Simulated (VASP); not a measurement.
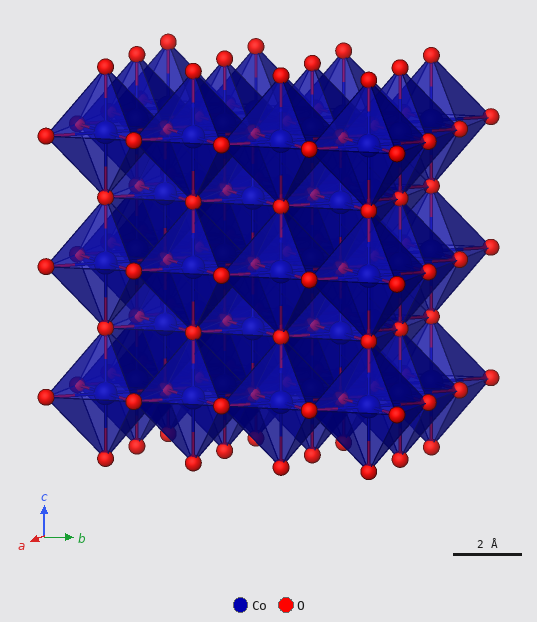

Figure 1. The structure (polyhedral view of the cell of the calculation, repeated 2 × 3 × 2, seen slightly off an axis; polyhedra are completed across the faces of the cell).

Band-structure run of CoO (part 1 of 2)

- system: CoO (4 atoms in the cell)
- method: Kohn-Sham DFT of a periodic cell, LDA, VASP PAW LDA potentials, recommended, spin-polarised (VASP 6.6.1)

The structure derives from an entry of the Crystallography Open Database.

### INCAR
```
PREC = Accurate
ENCUT = 350
EDIFF = 1E-7
ISMEAR = 0
SIGMA = 0.02
LREAL = F
LASPH = T
NELM = 150
ALGO = Fast
ISIF = 2
LWAVE = F
LCHARG = F
ISPIN = 2
MAGMOM = 3 -3 0 0
LORBIT = 11
LMAXMIX = 4
```

### KPOINTS
```
Automatic mesh
0
Gamma
  6 6 4
```

### KPOINTS_OPT
```
path GXMGZRAZ,XR,MA
10
line-mode
reciprocal
 0.0000000000  0.0000000000  0.0000000000  G
 0.0000000000  0.5000000000  0.0000000000  X

 0.0000000000  0.5000000000  0.0000000000  X
 0.5000000000  0.5000000000  0.0000000000  M

 0.5000000000  0.5000000000  0.0000000000  M
 0.0000000000  0.0000000000  0.0000000000  G

 0.0000000000  0.0000000000  0.0000000000  G
 0.0000000000  0.0000000000  0.5000000000  Z

 0.0000000000  0.0000000000  0.5000000000  Z
 0.0000000000  0.5000000000  0.5000000000  R

 0.0000000000  0.5000000000  0.5000000000  R
 0.5000000000  0.5000000000  0.5000000000  A

 0.5000000000  0.5000000000  0.5000000000  A
 0.0000000000  0.0000000000  0.5000000000  Z

 0.0000000000  0.5000000000  0.0000000000  X
 0.0000000000  0.5000000000  0.5000000000  R

 0.5000000000  0.5000000000  0.0000000000  M
 0.5000000000  0.5000000000  0.5000000000  A
```

### POSCAR
```
CoO                                     
1.0
    0.0000000000      1.9609395633     -1.9609395633
    0.0000000000      1.9609395633      1.9609395633
    3.9255193958      0.0000000000      0.0000000000
  Co              O             
     2     2
Direct
     0.0000000000000000    0.0000000000000000    0.0000000000000000
     0.5000000000000000    0.5000000000000000    0.5000000000000000
     0.0000000000000000    0.0000000000000000    0.5000000000000000
     0.5000000000000000    0.5000000000000000    0.0000000000000000
```

Machine: 1 thread of Intel Xeon @ 2.50GHz (Skylake/Cascade Lake), 64 GiB of memory available, shared host.

Run as:
```bash
cat potpaw_LDA.64/Co/POTCAR potpaw_LDA.64/O/POTCAR > POTCAR
mpirun -np 1 vasp_std > vasp.out
```

### OSZICAR
```
N       E                     dE             d eps       ncg     rms          rms(c)
DAV:   1     0.200819929367E+03    0.20082E+03   -0.11516E+04  2384   0.151E+03
DAV:   2    -0.123302530331E+02   -0.21315E+03   -0.20163E+03  2325   0.365E+02
DAV:   3    -0.325229243830E+02   -0.20193E+02   -0.19341E+02  2490   0.128E+02
DAV:   4    -0.332041860153E+02   -0.68126E+00   -0.67654E+00  2654   0.248E+01
DAV:   5    -0.332300420419E+02   -0.25856E-01   -0.25845E-01  2994   0.431E+00    0.296E+01
RMM:   6    -0.301562273436E+02    0.30738E+01   -0.27746E+01  2411   0.560E+01    0.227E+01
RMM:   7    -0.295929133216E+02    0.56331E+00   -0.69635E+00  2330   0.341E+01    0.106E+01
RMM:   8    -0.296094128916E+02   -0.16500E-01   -0.10231E+00  2685   0.665E+00    0.492E+00
RMM:   9    -0.295682837868E+02    0.41129E-01   -0.16862E-01  2569   0.398E+00    0.112E+00
RMM:  10    -0.295707177218E+02   -0.24339E-02   -0.51196E-02  2768   0.175E+00    0.595E-01
[... 56 further cycles ...]
DAV:   9     0.464144639098E+04   -0.57304E-07     1450
       N       E                     dE             ncg
DAV:   1     0.108981263211E+05   -0.20287E+05     2416
DAV:   2     0.511121596898E+04   -0.57869E+04     2322
DAV:   3     0.461943302664E+04   -0.49178E+03     2444
DAV:   4     0.460476829924E+04   -0.14665E+02     2534
DAV:   5     0.460422607578E+04   -0.54222E+00     2727
DAV:   6     0.460419656751E+04   -0.29508E-01     3145
DAV:   7     0.460419590682E+04   -0.66069E-03     2852
DAV:   8     0.460419589836E+04   -0.84618E-05     2616
DAV:   9     0.460419589830E+04   -0.58971E-07     1485
```

### Parts of OUTCAR
```
PREC = Accurate
   ENCUT = 350
   EDIFF = 1E-7
   ISMEAR = 0
   LREAL = F
   LASPH = T
   NELM = 150
   ISIF = 2
   ISPIN = 2
   LORBIT = 11

 ion  position               nearest neighbor table
   1  0.000  0.000  0.000-   4 1.96   4 1.96   4 1.96   4 1.96   3 1.96   3 1.96   2 2.77   2 2.77
                             2 2.77   2 2.77   2 2.77   2 2.77   2 2.77   2 2.77
   2  0.500  0.500  0.500-   3 1.96   3 1.96   3 1.96   3 1.96   4 1.96   4 1.96   1 2.77   1 2.77
                             1 2.77   1 2.77   1 2.77   1 2.77   1 2.77   1 2.77
   3  0.000  0.000  0.500-   2 1.96   2 1.96   2 1.96   2 1.96   1 1.96   1 1.96
   4  0.500  0.500  0.000-   1 1.96   1 1.96   1 1.96   1 1.96   2 1.96   2 1.96

  LATTYP: Found a simple tetragonal cell.
 ALAT       =     2.7731873254
 C/A-ratio  =     1.4155262285

  Lattice vectors:

 A1 = (   0.0000000000,   1.9609395633,  -1.9609395633)
 A2 = (   0.0000000000,   1.9609395633,   1.9609395633)
 A3 = (   3.9255193958,   0.0000000000,   0.0000000000)

Analysis of symmetry for initial positions (statically):
=====================================================================
 Subroutine PRICEL returns following result:

  LATTYP: Found a body centered tetragonal cell.
 ALAT       =     2.7731873254
 C/A-ratio  =     1.4155262285

  Lattice vectors:

 A1 = (  -1.9627596979,   0.0000000000,  -1.9609395633)
 A2 = (  -1.9627596979,   0.0000000000,   1.9609395633)
 A3 = (   1.9627596979,   1.9609395633,   0.0000000000)

   2 primitive cells build up your supercell.

 Routine SETGRP: Setting up the symmetry group for a
 simple tetragonal supercell.

 Subroutine GETGRP returns: Found 16 space group operations
 (whereof 16 operations were pure point group operations)
 out of a pool of 16 trial point group operations.

The static configuration has the point symmetry D_4h.

Analysis of symmetry for dynamics (positions and initial velocities):
=====================================================================
 Subroutine PRICEL returns following result:

  LATTYP: Found a body centered tetragonal cell.
 ALAT       =     2.7731873254
 C/A-ratio  =     1.4155262285

  Lattice vectors:

 A1 = (  -1.9627596979,   0.0000000000,  -1.9609395633)
 A2 = (  -1.9627596979,   0.0000000000,   1.9609395633)
 A3 = (   1.9627596979,   1.9609395633,   0.0000000000)

   2 primitive cells build up your supercell.

 Routine SETGRP: Setting up the symmetry group for a
 simple tetragonal supercell.

 Subroutine GETGRP returns: Found 16 space group operations
 (whereof 16 operations were pure point group operations)
 out of a pool of 16 trial point group operations.

The dynamic configuration has the point symmetry D_4h.

Analysis of structural, dynamic, and magnetic symmetry:
=====================================================================
 Subroutine PRICEL returns following result:

  LATTYP: Found a body centered tetragonal cell.
 ALAT       =     2.7731873254
 C/A-ratio  =     1.4155262285

  Lattice vectors:

 A1 = (  -1.9627596979,   0.0000000000,  -1.9609395633)
 A2 = (  -1.9627596979,   0.0000000000,   1.9609395633)
 A3 = (   1.9627596979,   1.9609395633,   0.0000000000)

   2 primitive cells build up your supercell.

 Routine SETGRP: Setting up the symmetry group for a
 simple tetragonal supercell.

 Subroutine GETGRP returns: Found 16 space group operations
 (whereof 16 operations were pure point group operations)
 out of a pool of 16 trial point group operations.

The overall configuration has the point symmetry D_4h.

 Subroutine INISYM returns: Found 16 space group operations
 (whereof 16 operations are pure point group operations),
 and found     2 'primitive' translations

----------------------------------------------------------------------------------------

                                     Primitive cell

  volume of cell :      15.0947

  direct lattice vectors                    reciprocal lattice vectors
    -1.962759698  0.000000000 -1.960939563    -0.254743360  0.254979811 -0.254979811
    -1.962759698  0.000000000  1.960939563    -0.254743360  0.254979811  0.254979811
     1.962759698  1.960939563  0.000000000     0.000000000  0.509959623  0.000000000

  length of vectors
     2.774474653  2.774474653  2.774474653     0.441501515  0.441501515  0.509959623

  position of ions in fractional coordinates (direct lattice)
     0.000000000  0.000000000  0.000000000
     0.500000000  0.500000000  0.000000000

  ion indices of the primitive-cell ions
   primitive index   ion index
                 1           1
                 2           3

----------------------------------------------------------------------------------------

 KPOINTS: Automatic mesh

Automatic generation of k-mesh.
 Grid dimensions read from file:
 generate k-points for:    6    6    4

 Generating k-lattice:

  Cartesian coordinates                     Fractional coordinates (reciprocal lattice)
     0.000000000  0.042496635 -0.042496635     0.166666667  0.000000000  0.000000000
     0.000000000  0.042496635  0.042496635     0.000000000  0.166666667  0.000000000
     0.063685840  0.000000000  0.000000000     0.000000000  0.000000000  0.250000000

  Length of vectors
     0.060099318  0.060099318  0.063685840

  Shift w.r.t. Gamma in fractional coordinates (k-lattice)
     0.000000000  0.000000000  0.000000000

 Subroutine IBZKPT returns following result:
 ===========================================

 Found     30 irreducible k-points:

 Following reciprocal coordinates:
            Coordinates               Weight
  0.000000  0.000000  0.000000      1.000000
  0.166667  0.000000  0.000000      4.000000
  0.333333  0.000000  0.000000      4.000000
  0.500000  0.000000  0.000000      2.000000
  0.166667  0.166667  0.000000      4.000000
  0.333333  0.166667  0.000000      8.000000
  0.500000  0.166667  0.000000      4.000000
  0.333333  0.333333  0.000000      4.000000
  0.500000  0.333333  0.000000      4.000000
  0.500000  0.500000  0.000000      1.000000
  0.000000  0.000000  0.250000      2.000000
  0.166667  0.000000  0.250000      8.000000
  0.333333  0.000000  0.250000      8.000000
  0.500000  0.000000  0.250000      4.000000
  0.166667  0.166667  0.250000      8.000000
  0.333333  0.166667  0.250000     16.000000
  0.500000  0.166667  0.250000      8.000000
  0.333333  0.333333  0.250000      8.000000
  0.500000  0.333333  0.250000      8.000000
  0.500000  0.500000  0.250000      2.000000
  0.000000  0.000000  0.500000      1.000000
  0.166667  0.000000  0.500000      4.000000
  0.333333  0.000000  0.500000      4.000000
  0.500000  0.000000  0.500000      2.000000
 [... further k-points ...]
   k-points           NKPTS =     30   k-points in BZ     NKDIM =     30   number of bands    NBANDS=     19
   number of dos      NEDOS =    301   number of ions     NIONS =      4
   total plane-waves  NPLWV =   7776
   dimension x,y,z NGX =    18 NGY =   18 NGZ =   24
   dimension x,y,z NGXF=    36 NGYF=   36 NGZF=   48
   ions per type =               2   2
   NGX,Y,Z   is equivalent  to a cutoff of  10.79, 10.79, 10.16 a.u.
   NGXF,Y,Z  is equivalent  to a cutoff of  21.58, 21.58, 20.33 a.u.
 SYSTEM =  unknown system
   PREC   = accura    normal or accurate (medium, high low for compatibility)
   ISTART =      0    job   : 0-new  1-cont  2-samecut
   ICHARG =      2    charge: 1-file 2-atom 10-const
   ISPIN  =      2    spin polarized calculation?
   LNONCOLLINEAR =      F non collinear calculations
   LSORBIT =      F    spin-orbit coupling
   LASPH  =      T    aspherical Exc in radial PAW
   ENCUT  =  350.0 eV  25.72 Ry    5.07 a.u.   4.23  4.23  5.99*2*pi/ulx,y,z
   NELM   =    150;   NELMIN=  2; NELMDL= -5     # of ELM steps
   EDIFF  = 0.1E-06   stopping-criterion for ELM
   LREAL  =      F    real-space projection
   EDIFFG = 0.1E-05   stopping-criterion for IOM
   NSW    =      0    number of steps for IOM
   IBRION =     -1    ionic relax: 0-MD 1-quasi-New 2-CG
   NFREE  =      0    steps in history (QN), initial steepest desc. (CG)
   ISIF   =      2    stress and relaxation
   ISYM   =      2    0-nonsym 1-usesym 2-fastsym
   POTIM  = 0.5000    time-step for ionic-motion
   TEBEG  =    0.0;   TEEND  =   0.0 temperature during run
   PSTRESS=    0.0 pullay stress
   NELECT =      30.0000    total number of electrons
   NUPDOWN=      -1.0000    fix difference up-down
   EMIN   =  10.00;   EMAX   =-10.00  energy-range for DOS
   EFERMI =   0.00;   METHOD = LEGACY
   ISMEAR =     0;   SIGMA  =   0.02  broadening in eV -4-tet -1-fermi 0-gaus
   EFERMI_NEDOS =   21; number of points for ismear=-14 and -15
   IALGO  =     68    algorithm
   IMIX   =      4    mixing-type and parameters
     AMIX     =   0.40;   BMIX     =  1.00
     AMIX_MAG =   1.60;   BMIX_MAG =  1.00
  volume/ion in A,a.u.               =       7.55        50.93
  Fermi-wavevector in a.u.,A,eV,Ry     =   1.633666  3.087182 36.312129  2.668866
  Thomas-Fermi vector in A             =   2.725434
   LORBIT       =     11    0 simple, 1 ext, 2 COOP (PROOUT), +10 PAW based schemes
   GGA     = CA    functional components
   LHFCALC =     F    Hartree Fock is set to
   AEXX    =    0.0000 exact exchange contribution
   IVDW    =     0    specifies the selected vdW correction
   LEPSILON=     F    determine dielectric tensor
   LRPA    =     F    only Hartree local field effects (RPA)
 spin polarized calculation
 RMM-DIIS sequential band-by-band and
 Gauss-broadening in eV      SIGMA  =   0.02
  energy-cutoff  :      350.00
  volume of cell :       30.19
 maximum number of plane-waves:       458
 NGX is ok and might be reduce to    18
   NGX =  9   NGY =  9   NGZ = 11

 number of electron      29.9999953 magnetization      -0.0000000

 number of electron      29.9999953 magnetization       0.0000000

 Free energy of the ion-electron system (eV)
  ---------------------------------------------------
  ext. energy  EPLUGINS =         0.00000000
  ---------------------------------------------------
  free energy    TOTEN  =       -29.60705650 eV

  energy without entropy =      -29.60616077  energy(sigma->0) =      -29.60660864
```

Timing: the LDA band structure behind this (4 atoms in its input) needed 84 s (wall time) on one MPI rank of Intel Xeon Platinum 8259CL (Skylake/Cascade Lake). The machine was shared, so the time is rough.
